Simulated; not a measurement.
# CsNdBr4: a trial structure relaxed, part 2 of 3

Aim: relax a trial structure of CsNdBr4 and see where it ends.

DFT PBE, scalar-relativistic, plane waves, PAW; 4f electrons in the core of a trivalent norm-conserving potential.

### 3 Coarse relaxation

Input file input.yaml:

```yaml
crystal:
  lattice:
    - [4.88179156, 0.0, 0.0]
    - [0.0, 4.88179156, 0.0]
    - [0.0, 0.0, 8.18000735]
  atoms:
    - { symbol: Cs, position: [0.5, 0.5, 0.5] }
    - { symbol: Nd, position: [0.0, 0.0, 0.0] }
    - { symbol: Br, position: [0.0, 0.0, 0.59932601] }
    - { symbol: Br, position: [0.5, 0.5, 0.099347] }
    - { symbol: Br, position: [0.5, 0.5, 0.900653] }
    - { symbol: Br, position: [0.0, 0.0, 0.40067399] }
basis:
  ecutwfc: 660
kpoints:
  mp_grid: { grid: [4, 4, 2] }
hamiltonian:
  xc: pbe
  pseudopotentials:
    kind: paw
    paw: { Nd: "pseudopotentials/pbe/nc/lanthanide_3plus/Nd.nc.paw" }
scf:
  occupations: { method: gaussian, width: 0.1 }
  lower_state_search: "off"
output:
  forces: true
  stress: true
  eigenvalues: true
relax:
  adjacent_minimum: "off"
  f_tol: 0.04
  max_steps: 70
  cell: { stress_tol: 0.4 }
```

Launch:

```console
> dft run input.yaml --threads 1 --pin off --max-ram 2560MiB --backend cpu --events-out ev --progress --plain --runs-dir out
```

What it wrote:

```text
Warning: RAYON_NUM_THREADS=1 ignored (pool sized by the plan → 1); use --threads N
Nd: read from a norm-conserving record beside PAW files; such a site has no one-centre terms, and under a hybrid no exact exchange with its core (scaled_semilocal), whatever hamiltonian.pseudopotentials.frozen_core_exchange says
Engine: dft, aarch64-unknown-linux-gnu
Pseudopotentials: kind: paw
Pseudopotential: Cs, paw, valence charge 9, recommended cutoff 420 eV (normal), Cs.paw
Pseudopotential: Nd, nc, valence charge 11, recommended cutoff 653.07327 eV (normal), <dir>
Pseudopotential: Br, paw, valence charge 7, recommended cutoff 420 eV (normal), Br.paw
Functional definition: PBE
  parameter kappa = 0.804
  parameter beta = 0.06672455060314922
  exchange = pbe_x(kappa = kappa, mu = beta*pi^2/3)
  correlation = pbe_c(beta = beta)
Crystal: 6 atoms, lattice volume = 194.945 Å³
Basis set: ecut = 660 eV, 7535 PW (Γ), exchange–correlation on 90×90×144 points (8 copies of the dense FFT grid, shifted against one another)
Bands: 30, of which v1, the nominal top of the filled ones, is band 24 counted from 1 (23 counted from 0)
Symmetry: 16 space group operations
Space group: P4/mmm (ITA 123), of the structure as read, at distance tolerance 5.8e-5 Å
k-points: 12 of 32
Non-local potential: Cs, projectors of the file, l = 0: 3, l = 1: 2, l = 2: 2, l = 3: 2
Non-local potential: Nd, projectors of the file, l = 0: 2, l = 1: 2, l = 2: 2, l = 3: 1
Non-local potential: Br, projectors of the file, l = 0: 2, l = 1: 2, l = 2: 2
PAW form: soft (Blöchl's): semilocal exchange-correlation on the pseudo side does not see the compensation charge
PAW one-centre angular grid: Cs, 194 points (default); XC on 64 Gauss nodes
PAW one-centre angular grid: Br, 110 points (default); XC on 64 Gauss nodes
Initial density: superposition of atomic densities (chi_scale 0.1, normalization cell, long waves kept (reshape's long-wave potential 0.00 eV rms))
Initial wavefunctions: pseudopotential atomic-orbital guess
Functional: x = pbe(κ = 0.804, μ = 0.2195149727645171), c = pbe(β = 0.06672455060314922)
SCF iter   1: F=—  HF=-17826.154521 eV  |F-HF|=—  |Δ(HF+E_count)|=         —  Δρ=7.09e-2  dr2=3.71e1  ethr=3.10e-3  ⟨swp⟩=10.9  Hψ=2210  notcnv=0
preconditioner: auto → Kerker (q_TF=auto, 2.160 Å⁻¹)  [metal: Δε(μ)=0.065 eV  Ē_g=7.651 eV  σ=0.100 eV  W_gap=0.35  n_scr=36 (ndim 8)  ℏωp=15.5 eV  f_vac=0.000  D(μ)=3.93/eV (n_scr^D=20)]
SCF iter   2: F=—  HF=-17819.492003 eV  |F-HF|=—  |Δ(HF+E_count)|=    6.66e0  Δρ=2.84e-2  dr2=5.96e0  ethr=3.10e-3  ⟨swp⟩=4.6  Hψ=1021  notcnv=0  defer=11
SCF iter   3: F=—  HF=-17818.082830 eV  |F-HF|=—  |Δ(HF+E_count)|=    1.41e0  Δρ=9.63e-3  dr2=4.37e-1  ethr=3.10e-3  ⟨swp⟩=4.9  Hψ=960  notcnv=0  defer=9
SCF iter   4: F=—  HF=-17817.981519 eV  |F-HF|=—  |Δ(HF+E_count)|=   1.01e-1  Δρ=3.13e-3  dr2=2.96e-2  ethr=9.11e-4  ⟨swp⟩=4.5  Hψ=822  notcnv=0  defer=10
SCF iter   5: F=—  HF=-17817.984934 eV  |F-HF|=—  |Δ(HF+E_count)|=   3.42e-3  Δρ=6.90e-4  dr2=1.70e-3  ethr=6.17e-5  ⟨swp⟩=2.4  Hψ=620  notcnv=0  defer=9
SCF iter   6: F=—  HF=-17817.985383 eV  |F-HF|=—  |Δ(HF+E_count)|=   4.48e-4  Δρ=1.73e-4  dr2=1.42e-4  ethr=3.53e-6  ⟨swp⟩=2.4  Hψ=681  notcnv=0  defer=9
SCF iter   7: F=—  HF=-17817.985386 eV  |F-HF|=—  |Δ(HF+E_count)|=   3.21e-6  Δρ=4.88e-5  dr2=1.49e-5  ethr=2.95e-7  ⟨swp⟩=2.2  Hψ=569  notcnv=0  defer=9
SCF iter   8: F=—  HF=-17817.985436 eV  |F-HF|=—  |Δ(HF+E_count)|=   5.03e-5  Δρ=1.60e-5  dr2=2.08e-6  ethr=3.11e-8  ⟨swp⟩=2.6  Hψ=618  notcnv=0  defer=9
SCF iter   9: F=—  HF=-17817.985436 eV  |F-HF|=—  |Δ(HF+E_count)|=   2.53e-7  Δρ=5.33e-6  dr2=2.13e-7  ethr=4.33e-9  ⟨swp⟩=2.2  Hψ=554  notcnv=0  defer=9
SCF iter  10: F=-17817.985436 eV  HF=-17817.985436 eV  |F-HF|=1.42e-10  |Δ(HF+E_count)|=   3.61e-8  Δρ=1.22e-6  dr2=6.25e-9  ethr=2.08e-10  ⟨swp⟩=14.8  Hψ=2391  notcnv=0
SCF 1 converged in 10 iterations: F = -17817.985436 eV  dr2 = 6.25e-9
relax step   1: F+E_penalty+E_count = -17817.98543584 eV  Δ(F+E_penalty+E_count) = +0.000e0 eV  max|allowed force component| = 5.402e1 eV/Å  Δτ_max = 0.0000 Å  P = +48.035 GPa  Ω = 194.945 Å³  (10 SCF iters, dr2 threshold 1.00e-7 eV, accepted)
Crystal: 6 atoms, lattice volume = 198.845 Å³
Basis set: ecut = 660 eV, 7671 PW (Γ), exchange–correlation on 90×90×144 points (8 copies of the dense FFT grid, shifted against one another)
Initial density: handed on by an earlier stage of this run
Initial wavefunctions: those handed on with the density
SCF iter   1: F=—  HF=-17841.598740 eV  |F-HF|=—  |Δ(HF+E_count)|=         —  Δρ=2.73e-2  dr2=5.45e0  ethr=3.10e-3  ⟨swp⟩=10.2  Hψ=2068  notcnv=0  defer=1
preconditioner: auto → Resta (q_TF=auto, 2.153 Å⁻¹)  ε∞=4.2  [insulator: Δε(μ)=0.110 eV  Ē_g=8.006 eV  σ=0.100 eV  W_gap=0.56  n_scr=36 (ndim 8)  ℏωp=14.4 eV  f_vac=0.000  D(μ)=4.63/eV (n_scr^D=36)  ε∞_Penn≈4.2]
SCF iter   2: F=—  HF=-17840.627168 eV  |F-HF|=—  |Δ(HF+E_count)|=   9.72e-1  Δρ=1.36e-2  dr2=7.51e-1  ethr=3.10e-3  ⟨swp⟩=3.4  Hψ=736  notcnv=0  defer=9
preconditioner: auto → Kerker (q_TF=auto, 2.153 Å⁻¹)  [metal: Δε(μ)=0.078 eV  Ē_g=7.265 eV  σ=0.100 eV  W_gap=0.38  n_scr=36 (ndim 8)  ℏωp=14.4 eV  f_vac=0.000  D(μ)=3.71/eV (n_scr^D=20)]
SCF iter   3: F=—  HF=-17840.555328 eV  |F-HF|=—  |Δ(HF+E_count)|=   7.18e-2  Δρ=8.06e-3  dr2=3.18e-1  ethr=1.56e-3  ⟨swp⟩=1.7  Hψ=392  notcnv=0  defer=9
SCF iter   4: F=—  HF=-17840.540913 eV  |F-HF|=—  |Δ(HF+E_count)|=   1.44e-2  Δρ=5.90e-3  dr2=2.43e-1  ethr=6.62e-4  ⟨swp⟩=3.0  Hψ=586  notcnv=0  defer=8
SCF iter   5: F=—  HF=-17840.528471 eV  |F-HF|=—  |Δ(HF+E_count)|=   1.24e-2  Δρ=3.10e-3  dr2=7.06e-2  ethr=5.06e-4  ⟨swp⟩=1.5  Hψ=390  notcnv=0  defer=9
SCF iter   6: F=—  HF=-17840.525171 eV  |F-HF|=—  |Δ(HF+E_count)|=   3.30e-3  Δρ=5.46e-4  dr2=1.66e-3  ethr=1.47e-4  ⟨swp⟩=1.7  Hψ=402  notcnv=0  defer=9
SCF iter   7: F=—  HF=-17840.525598 eV  |F-HF|=—  |Δ(HF+E_count)|=   4.27e-4  Δρ=2.96e-4  dr2=6.39e-4  ethr=3.46e-6  ⟨swp⟩=2.3  Hψ=687  notcnv=0  defer=9
SCF iter   8: F=—  HF=-17840.525588 eV  |F-HF|=—  |Δ(HF+E_count)|=   1.02e-5  Δρ=6.77e-5  dr2=2.87e-5  ethr=1.33e-6  ⟨swp⟩=1.1  Hψ=352  notcnv=0  defer=9
SCF iter   9: F=—  HF=-17840.525596 eV  |F-HF|=—  |Δ(HF+E_count)|=   8.05e-6  Δρ=2.34e-5  dr2=3.75e-6  ethr=5.98e-8  ⟨swp⟩=2.0  Hψ=531  notcnv=0  defer=9
SCF iter  10: F=-17840.525597 eV  HF=-17840.525597 eV  |F-HF|=2.09e-7  |Δ(HF+E_count)|=   1.05e-6  Δρ=7.94e-6  dr2=2.72e-7  ethr=1.25e-9  ⟨swp⟩=11.2  Hψ=1989  notcnv=0
the search or the solves at the SCF's close seem to have found levels that the self-consistency loop had missed (the run counts 1). By its estimate they hold under 1e-12 electrons; where the run keeps them, the occupations were computed again with them
SCF 2 converged in 10 iterations: F = -17840.525597 eV  dr2 = 2.72e-7
relax step   2: F+E_penalty+E_count = -17840.52559687 eV  Δ(F+E_penalty+E_count) = -2.254e1 eV  max|allowed force component| = 1.414e1 eV/Å  Δτ_max = 0.1952 Å  P = +15.916 GPa  Ω = 198.845 Å³  energy of the carried Pulay correction = -5.052e-5 eV  (10 SCF iters, dr2 threshold 6.00e-7 eV, accepted)
Crystal: 6 atoms, lattice volume = 206.892 Å³
Basis set: ecut = 660 eV, 7921 PW (Γ), exchange–correlation on 90×90×144 points (8 copies of the dense FFT grid, shifted against one another)
SCF iter   1: F=—  HF=-17845.040318 eV  |F-HF|=—  |Δ(HF+E_count)|=         —  Δρ=1.48e-2  dr2=2.15e0  ethr=3.10e-3  ⟨swp⟩=9.1  Hψ=1837  notcnv=0
preconditioner: auto → LDOS  [metal: Δε(μ)=0.040 eV  Ē_g=6.987 eV  σ=0.100 eV  W_gap=0.22  n_scr=36 (ndim 8)  ℏωp=14.1 eV  f_vac=0.012  D(μ)=7.46/eV (n_scr^D=54)  β→1.0]
SCF iter   2: F=—  HF=-17845.353495 eV  |F-HF|=—  |Δ(HF+E_count)|=   3.13e-1  Δρ=2.84e-2  dr2=5.92e0  ethr=3.10e-3  ⟨swp⟩=3.4  Hψ=775  notcnv=0  defer=8  recentre
SCF iter   3: F=—  HF=-17844.656992 eV  |F-HF|=—  |Δ(HF+E_count)|=   6.97e-1  Δρ=8.84e-3  dr2=7.03e-1  ethr=3.10e-3  ⟨swp⟩=3.0  Hψ=745  notcnv=0  defer=5
SCF iter   4: F=—  HF=-17844.571421 eV  |F-HF|=—  |Δ(HF+E_count)|=   8.56e-2  Δρ=5.08e-3  dr2=1.26e-1  ethr=1.46e-3  ⟨swp⟩=3.2  Hψ=554  notcnv=0  defer=6
SCF iter   5: F=—  HF=-17844.604173 eV  |F-HF|=—  |Δ(HF+E_count)|=   3.28e-2  Δρ=2.05e-3  dr2=1.94e-2  ethr=2.62e-4  ⟨swp⟩=2.3  Hψ=606  notcnv=0  defer=6
SCF iter   6: F=—  HF=-17844.604509 eV  |F-HF|=—  |Δ(HF+E_count)|=   3.36e-4  Δρ=1.76e-3  dr2=2.48e-2  ethr=4.05e-5  ⟨swp⟩=1.9  Hψ=505  notcnv=0  defer=6
SCF iter   7: F=—  HF=-17844.604049 eV  |F-HF|=—  |Δ(HF+E_count)|=   4.60e-4  Δρ=1.25e-3  dr2=1.20e-2  ethr=4.05e-5  ⟨swp⟩=1.6  Hψ=393  notcnv=0  defer=6
SCF iter   8: F=—  HF=-17844.603399 eV  |F-HF|=—  |Δ(HF+E_count)|=   6.50e-4  Δρ=5.50e-4  dr2=2.47e-3  ethr=2.49e-5  ⟨swp⟩=1.1  Hψ=390  notcnv=0  defer=5
SCF iter   9: F=—  HF=-17844.603251 eV  |F-HF|=—  |Δ(HF+E_count)|=   1.48e-4  Δρ=9.09e-5  dr2=3.08e-5  ethr=5.14e-6  ⟨swp⟩=1.8  Hψ=394  notcnv=0  defer=5
SCF iter  10: F=—  HF=-17844.603276 eV  |F-HF|=—  |Δ(HF+E_count)|=   2.47e-5  Δρ=1.19e-4  dr2=1.17e-4  ethr=6.41e-8  ⟨swp⟩=2.1  Hψ=630  notcnv=0  defer=5
SCF iter  11: F=—  HF=-17844.603270 eV  |F-HF|=—  |Δ(HF+E_count)|=   6.19e-6  Δρ=4.32e-5  dr2=1.72e-5  ethr=6.41e-8  ⟨swp⟩=1.4  Hψ=363  notcnv=0  defer=5
SCF iter  12: F=-17844.603269 eV  HF=-17844.603269 eV  |F-HF|=6.00e-8  |Δ(HF+E_count)|=   9.37e-7  Δρ=7.07e-6  dr2=1.87e-7  ethr=1.25e-9  ⟨swp⟩=8.3  Hψ=1825  notcnv=0
the search or the solves at the SCF's close seem to have found levels that the self-consistency loop had missed (the run counts 1). By its estimate they hold under 1e-12 electrons; where the run keeps them, the occupations were computed again with them
SCF 3 converged in 12 iterations: F = -17844.603269 eV  dr2 = 1.87e-7
relax step   3: F+E_penalty+E_count = -17844.60326852 eV  Δ(F+E_penalty+E_count) = -4.078e0 eV  max|allowed force component| = 9.474e0 eV/Å  Δτ_max = 0.0404 Å  P = +8.590 GPa  Ω = 206.892 Å³  energy of the carried Pulay correction = -1.516e-4 eV  (12 SCF iters, dr2 threshold 6.00e-7 eV, accepted)
[... from here on, the SCF cycles and remarks between the steps are left out ...]
relax step   4: F+E_penalty+E_count = -17849.39227196 eV  Δ(F+E_penalty+E_count) = -4.789e0 eV  max|allowed force component| = 4.045e0 eV/Å  Δτ_max = 0.1404 Å  P = +3.288 GPa  Ω = 196.759 Å³  energy of the carried Pulay correction = -2.362e-5 eV  (11 SCF iters, dr2 threshold 6.00e-7 eV, accepted)
relax step   5: F+E_penalty+E_count = -17851.32317151 eV  Δ(F+E_penalty+E_count) = -1.931e0 eV  max|allowed force component| = 1.920e0 eV/Å  Δτ_max = 0.1151 Å  P = +2.072 GPa  Ω = 182.831 Å³  energy of the carried Pulay correction = +1.635e-4 eV  (8 SCF iters, dr2 threshold 6.00e-7 eV, accepted)
relax step   6: F+E_penalty+E_count = -17851.79159704 eV  Δ(F+E_penalty+E_count) = -4.684e-1 eV  max|allowed force component| = 1.246e0 eV/Å  Δτ_max = 0.0837 Å  P = +2.331 GPa  Ω = 176.030 Å³  energy of the carried Pulay correction = +2.601e-4 eV  (7 SCF iters, dr2 threshold 6.00e-7 eV, accepted)
relax step   7: F+E_penalty+E_count = -17852.03398130 eV  Δ(F+E_penalty+E_count) = -2.424e-1 eV  max|allowed force component| = 7.103e-1 eV/Å  Δτ_max = 0.0863 Å  P = +2.491 GPa  Ω = 173.355 Å³  energy of the carried Pulay correction = +2.990e-4 eV  (7 SCF iters, dr2 threshold 6.00e-7 eV, accepted)
relax step   8: F+E_penalty+E_count = -17852.30480899 eV  Δ(F+E_penalty+E_count) = -2.708e-1 eV  max|allowed force component| = 2.545e-1 eV/Å  Δτ_max = 0.1187 Å  P = +1.523 GPa  Ω = 178.676 Å³  energy of the carried Pulay correction = +2.221e-4 eV  (6 SCF iters, dr2 threshold 6.00e-7 eV, accepted)
relax step   9: F+E_penalty+E_count = -17852.36245697 eV  Δ(F+E_penalty+E_count) = -5.765e-2 eV  max|allowed force component| = 1.306e-1 eV/Å  Δτ_max = 0.0963 Å  P = -0.011 GPa  Ω = 188.430 Å³  energy of the carried Pulay correction = +8.667e-5 eV  (6 SCF iters, dr2 threshold 6.00e-7 eV, accepted)
relax step  10: F+E_penalty+E_count = -17852.37247499 eV  Δ(F+E_penalty+E_count) = -1.002e-2 eV  max|allowed force component| = 8.029e-2 eV/Å  Δτ_max = 0.0387 Å  P = +0.159 GPa  Ω = 187.888 Å³  energy of the carried Pulay correction = +9.401e-5 eV  (6 SCF iters, dr2 threshold 6.00e-7 eV, accepted)
relax step  11: F+E_penalty+E_count = -17852.37452178 eV  Δ(F+E_penalty+E_count) = -2.047e-3 eV  max|allowed force component| = 2.277e-2 eV/Å  Δτ_max = 0.0199 Å  P = +0.220 GPa  Ω = 188.587 Å³  energy of the carried Pulay correction = +8.454e-5 eV  (5 SCF iters, dr2 threshold 4.03e-7 eV, accepted)
relax step  12: F+E_penalty+E_count = -17852.39406223 eV  Δ(F+E_penalty+E_count) = -1.954e-2 eV  max|allowed force component| = 2.197e-2 eV/Å  Δτ_max = 0.0000 Å  P = +0.343 GPa  Ω = 188.587 Å³  stress off target by 6.97e-1 GPa  SCF on the basis re-selected at this cell (its energy is not comparable with the rows above)  (5 SCF iters)
relax step  13: F+E_penalty+E_count = -17852.39795206 eV  Δ(F+E_penalty+E_count) = -3.890e-3 eV  max|allowed force component| = 4.881e-3 eV/Å  Δτ_max = 0.0084 Å  P = -0.010 GPa  Ω = 190.268 Å³  energy of the carried Pulay correction = -1.347e-5 eV  (5 SCF iters, dr2 threshold 6.00e-7 eV, accepted)
iter 1 solved again at ethr=4.77e-7 eV; its pass at ethr=3.10e-3 eV (dr2=2.29e-4 eV) is discarded
SCF iter   1: F=—  HF=-17852.397916 eV  |F-HF|=—  |Δ(HF+E_count)|=         —  Δρ=7.73e-6  dr2=1.84e-7  ethr=4.77e-7  ⟨swp⟩=4.3  Hψ=2948  notcnv=0
eigensolver tolerance schedule: the retry pair's looser diagonalisation over-reported the residual by 1244.93 of it (diagonalisation noise at 0.24 of the residual, at the tolerance the schedule requests for it); recorded, not acted on — ethr = c·dr2/N_el stays at c = 1.0e-1
preconditioner: auto → Resta (q_TF=auto, 2.169 Å⁻¹)  ε∞=4.8  [insulator: Δε(μ)=0.293 eV  Ē_g=8.466 eV  σ=0.100 eV  W_gap=0.96  n_scr=30 (ndim 8)  ℏωp=16.6 eV  f_vac=0.000  D(μ)=0.27/eV (n_scr^D=0)  ε∞_Penn≈4.8]
SCF iter   2: F=—  HF=-17852.397964 eV  |F-HF|=—  |Δ(HF+E_count)|=   4.80e-5  Δρ=4.76e-6  dr2=5.90e-8  ethr=3.83e-10  ⟨swp⟩=3.6  Hψ=889  notcnv=0
SCF iter   3: F=—  HF=-17852.397964 eV  |F-HF|=—  |Δ(HF+E_count)|=   5.53e-8  Δρ=1.70e-6  dr2=1.05e-8  ethr=1.23e-10  ⟨swp⟩=2.0  Hψ=520  notcnv=0
SCF iter   4: F=-17852.397964 eV  HF=-17852.397964 eV  |F-HF|=9.82e-11  |Δ(HF+E_count)|=   7.80e-9  Δρ=4.23e-7  dr2=2.28e-10  ethr=8.00e-12  ⟨swp⟩=7.5  Hψ=1751  notcnv=0
SCF 14 converged in 4 iterations: F = -17852.397964 eV  dr2 = 2.28e-10
relax step  14: F+E_penalty+E_count = -17852.39796443 eV  Δ(F+E_penalty+E_count) = -1.238e-5 eV  max|allowed force component| = 4.817e-3 eV/Å  Δτ_max = 0.0000 Å  P = -0.011 GPa  Ω = 190.268 Å³  stress off target by 1.63e-2 GPa  SCF on the basis re-selected at this cell (its energy is not comparable with the rows above)  (4 SCF iters)
basis re-selected at this cell: Δ(F+E_penalty+E_count) = -1.238e-5 eV, ΔP = -0.000 GPa vs the last step (what re-selecting the basis moved, of the pressure what is left beyond the Pulay correction that the steps carried, after the strain that the cell walked since its last selection, with what the two solves' SCF thresholds leave and, on support functions, any second-order correction that the steps lacked; it is no measure of the basis error at this ecutwfc). This SCF's stress stands 1.63e-2 GPa from its target on what of the cell is left free (relax.cell.stress_tol is 4.00e-1 GPa) and its largest allowed force component is 4.82e-3 eV/Å (relax.f_tol is 4.00e-2 eV/Å): within both
SCF converged after 4 iterations
Free energy (F): -17852.397964 eV
Harris-Foulkes:  -17852.397964 eV  (|F-HF|=9.82e-11)
Internal energy: -17852.396591 eV  (E = F + TS)
E sigma→0 (E₀):  -17852.397278 eV
Entropy (-TS):   -0.001373 eV (-0.229 meV/atom)
Fermi energy:    5.421652 eV
--- Per-component energies (eV) ---
  E_band       = -178.066130
  E_kinetic    = 912.467790
  E_local      = -1570.133568  (includes V_loc(G=0)·N_el)
  E_nonlocal   = 363.814557
  E_hartree    = 451.837324
  E_xc         = -1486.492791
  E_vxc        = -720.290535  (∫ρ·V_xc dr)
  E_paw        = -14053.745943  (= ΣΔE_a)
  E_vpaw       = -67.599117  (= ΣTr[D̂ρ^β])
  E_aug_tail   = 0.000000  (compensation charges beyond the density's cutoff)
  E_ewald      = -2470.143961
  E_smearing   = -0.001373  (= −TS)
  E_closure    = 0.000000  (closes the sum)
  Σ components = -17852.397964   (vs F -17852.397964, Δ=0.00e0)
--- Forces (eV/Å), atoms counted from 1 ---
  atom   1  Cs     0.00000000     0.00000000     0.00000000
  atom   2  Nd     0.00000000    -0.00000000     0.00000000
  atom   3  Br     0.00000000     0.00000000     0.00194188
  atom   4  Br     0.00000000     0.00000000    -0.00481668
  atom   5  Br     0.00000000     0.00000000     0.00481668
  atom   6  Br     0.00000000     0.00000000    -0.00194188
  max |Σ_I F_I| component: 8.67e-19 eV/Å
--- Stress (GPa, compression-positive) ---
       -0.016347       0.000000       0.000000
        0.000000      -0.016347       0.000000
        0.000000       0.000000       0.000856
  P = ⅓ Tr σ = -0.0106 GPa (-0.106 kbar)
--- Band table (eV; the first three rows and the last of 12) ---
  k-point 0: bands = ["-33.5612", "-14.7950", "-14.5259", "-14.5259", "-14.3885", "-9.4008", "-8.7848", "-7.7307", "-7.5936", "-1.5651", "-1.4018", "-1.4018", "1.4812", "2.7087", "2.7087", "2.8094", "2.8094", "2.8482", "3.9039", "4.6951", "5.0170", "5.0170", "5.1379", "5.1379", "5.5533", "7.6544", "7.8898", "8.8521", "8.9080", "8.9080"]
  k-point 1: bands = ["-33.5612", "-14.7953", "-14.5259", "-14.5259", "-14.3881", "-9.4082", "-8.7725", "-7.7321", "-7.5970", "-1.5884", "-1.4019", "-1.4019", "1.5624", "2.6842", "2.6842", "2.8411", "2.8411", "3.3391", "3.3672", "4.4383", "4.9385", "4.9385", "5.2067", "5.2067", "5.5537", "7.7271", "7.8898", "8.9235", "8.9235", "10.0615"]
  k-point 2: bands = ["-33.5585", "-14.7677", "-14.6036", "-14.5188", "-14.3745", "-9.2570", "-8.7086", "-7.7819", "-7.6515", "-1.7198", "-1.5910", "-1.3550", "1.4032", "1.9229", "2.5927", "2.6006", "3.1102", "3.4493", "3.7192", "4.3155", "4.5378", "4.7158", "4.9377", "5.1536", "6.5211", "8.2202", "8.2447", "8.3787", "8.4207", "9.7003"]
  k-point 11: bands = ["-33.5507", "-14.6911", "-14.6325", "-14.6325", "-14.3453", "-9.1511", "-8.5170", "-7.7094", "-7.6767", "-1.9915", "-1.9915", "-1.4953", "1.6227", "1.6227", "1.6997", "1.6997", "1.8347", "3.3045", "3.4645", "4.3784", "4.3784", "4.4886", "4.8639", "4.8639", "8.5495", "9.0552", "9.0552", "9.1201", "9.4656", "10.7962"]
--- Relaxed structure (12 steps of the walk, 12 accepted, 2 SCFs on fresh bases) ---
  F+E_penalty+E_count = -17852.39796443 eV   max|allowed force component| = 4.817e-3 eV/Å   (the final SCF, on the basis selected at the relaxed cell)
  cell:  # Å, volume = 190.2677 Å³
    - [4.261897927237056, 5.1127770251125536e-33, 0.0]
    - [5.1127770251125536e-33, 4.261897927237056, 0.0]
    - [0.0, 0.0, 10.475121754392534]
  atoms:
    - { symbol: Cs, position: [0.5, 0.5, 0.5] }
    - { symbol: Nd, position: [-3.192848322478023e-34, 2.3687471327614643e-35, 0.0] }
    - { symbol: Br, position: [4.728231815701815e-34, -8.983131576940333e-36, 0.7049141330728467] }
    - { symbol: Br, position: [0.5, 0.5, 0.14526161019835232] }
    - { symbol: Br, position: [0.5, 0.5, 0.8547383898016477] }
    - { symbol: Br, position: [3.937761184694496e-34, 3.046816249648454e-35, 0.29508586692715355] }
```

Run time: 2.5 min. Hardware: 1 thread of Arm Neoverse V1, shared host; peak memory 0.55 GiB.

Step by step:

```
step  E - E(step 1) (eV/cell)  largest force component (eV/Å)  pressure (GPa)  volume (Å³)
   1                   0.0000                         54.0171           48.03       194.95
   2                 -22.5402                         14.1361           15.92       198.85
   3                 -26.6178                          9.4740            8.59       206.89
   4                 -31.4068                          4.0454            3.29       196.76
   5                 -33.3377                          1.9202            2.07       182.83
   6                 -33.8062                          1.2464            2.33       176.03
   7                 -34.0485                          0.7103            2.49       173.36
   8                 -34.3194                          0.2545            1.52       178.68
   9                 -34.3770                          0.1306           -0.01       188.43
  10                 -34.3870                          0.0803            0.16       187.89
  11                 -34.3891                          0.0228            0.22       188.59
  12                 -34.4086                          0.0220            0.34       188.59
  13                 -34.4125                          0.0049           -0.01       190.27
  14                 -34.4125                          0.0048           -0.01       190.27
```

Step 1 is the start. Steps 12, 14 each repeat the geometry before them on a plane-wave basis chosen anew, so the energy can jump there without any move.

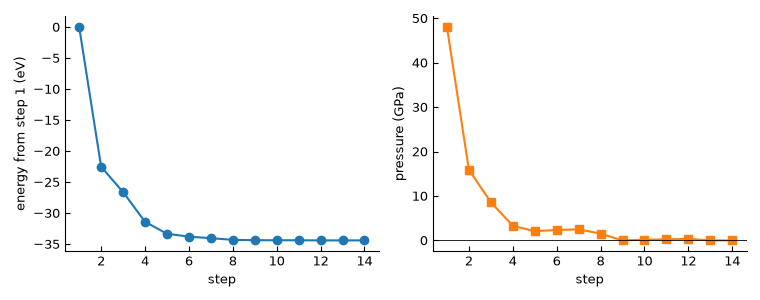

Energy and pressure along the relaxation.

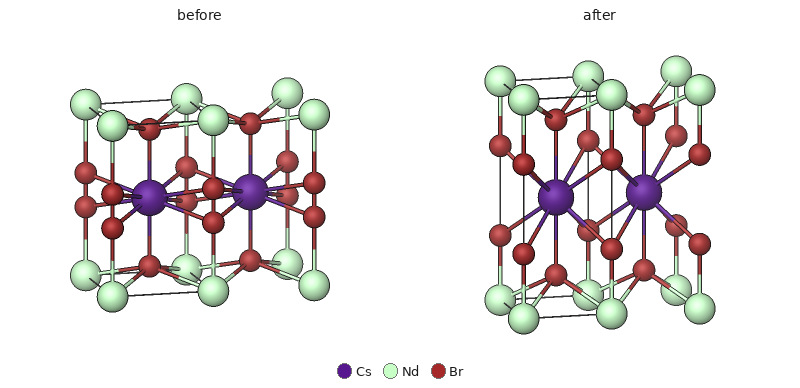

Before and after, at one scale.

|  | before | after | change |
| --- | --- | --- | --- |
| a (Å) | 4.882 | 4.262 | -12.7 % |
| b (Å) | 4.882 | 4.262 | -12.7 % |
| c (Å) | 8.180 | 10.475 | +28.1 % |
| volume (Å³/atom) | 32.49 | 31.71 | -2.4 % |
| shortest distance (Å) | 1.625 | 3.043 | +87.3 % |
| space group (0.01 Å) | P4/mmm | P4/mmm | same |

Forces and stress were held to the start's 16 operations: a distortion of lower symmetry was not tested.

[end of part 2 of 3]
